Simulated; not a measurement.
# B3N3O (slab): what the fields show

```
CELL_PARAMETERS angstrom
2.50519 0.00000 0.00000
1.25009 2.17100 0.00000
0.00000 0.00000 25.67896
ATOMIC_POSITIONS crystal
B 0.49989 0.49989 0.33101
N 0.83341 0.83341 0.33101
B 0.99989 0.99989 0.46106
N 0.33341 0.33341 0.46106
B 0.49989 0.49989 0.59111
N 0.83341 0.83341 0.59111
O 0.49989 0.49989 0.68989
```

Not relaxed (largest force 0.5 eV/Å); spin-polarised.

Computed with DFT PBE+D3(BJ), scalar-relativistic, plane waves, PAW.

The density is the valence pseudo-density of a PAW calculation; it isn't the true density close to the nuclei.

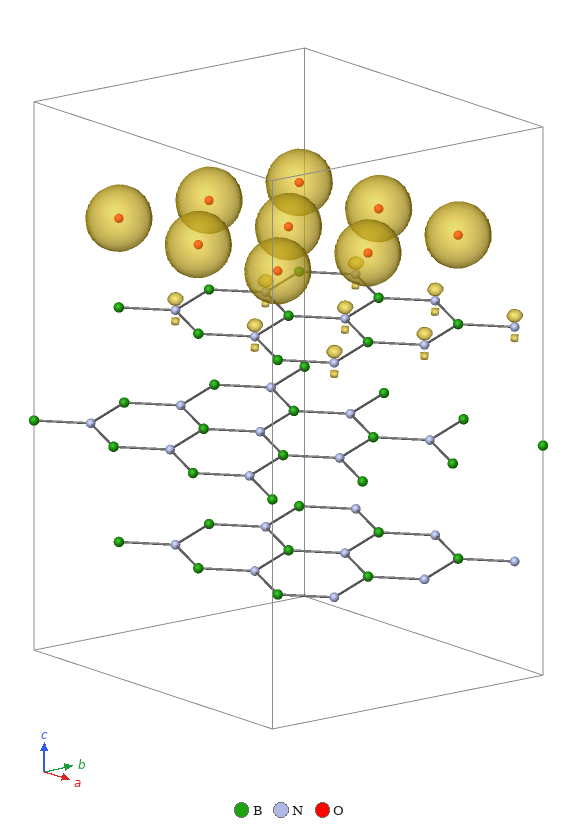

Figure 1. Isosurface of the magnetisation density (up minus down) at +0.15 e/Å³ (yellow), seen at an oblique angle. Sticks mark near contacts.

Which atoms carry the moments, and with what signs?

The spin density sits on O: +1.8 μB in one cell of 7 atoms, with smaller moments on N (up to +0.06 μB): a single local moment. The cell of the calculation (7 atoms) carries 2.0 μB of net spin moment.

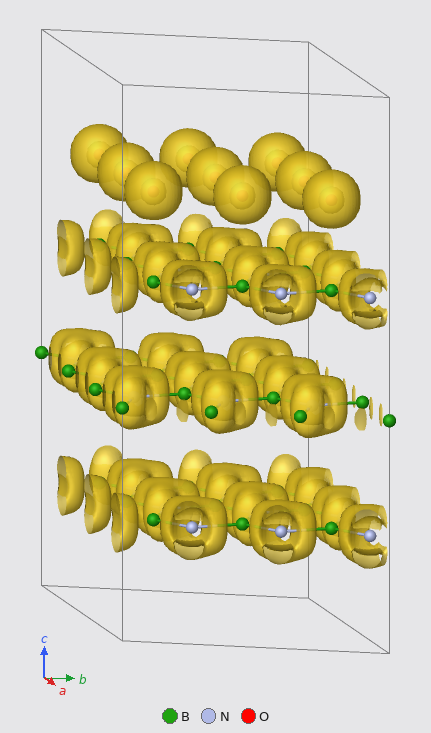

Figure 2. Isosurface of the electron localisation function at 0.75 (yellow), seen slightly off an axis. Only the valence region is drawn (cores and ρ < 0.01 e/Å³ removed). Sticks mark near contacts.

Where are the electrons localised?

The ELF exceeds this value in three regions on N in which the atom's valence shell and bonds are merged and one region wrapped around O (its valence shell), counted in one cell of 7 atoms. Counts are for one cell; the picture repeats the cell along the surface. Profiles from the grid: B–N (1.45 Å): the ELF peaks at about 0.95 between the atoms, as expected for a polar covalent bond. O–O (2.51 Å): the ELF is about 0.05 at the midpoint; no localised pair shows between them.

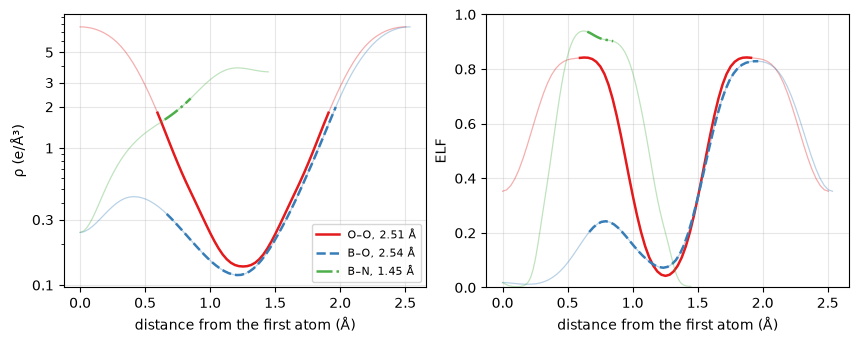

Figure 3. Valence electron density and electron localisation function along straight lines between neighbouring atoms. Thin, pale parts lie inside the atomic spheres.

What can be read from the curves?

O–O (2.51 Å): ρ at the midpoint is about 0.14 e/Å³; the ELF is about 0.05 at the midpoint (no shared electron pair shows on this line).
B–O (2.54 Å): ρ is about 0.12 e/Å³ halfway; the ELF is about 0.10 at the midpoint; no localised pair shows between them.
B–N (1.45 Å): the density is about 1.8 e/Å³ at the midpoint; the ELF peaks at about 0.95 between the atoms; a shared but strongly polarised pair.

Timing: the PBE+D3(BJ) single point behind this (7 atoms in its input) took 27 s (wall time) on one thread of Intel Xeon 6975P-C (Granite Rapids), with a peak memory of 0.53 GiB. Launch command: `dft run input.yaml --threads 1 --pin off --max-ram 2560MiB --backend cpu --events-out ev --progress --plain --runs-dir out`. The host was shared, so the time is rough. The program was a development build.
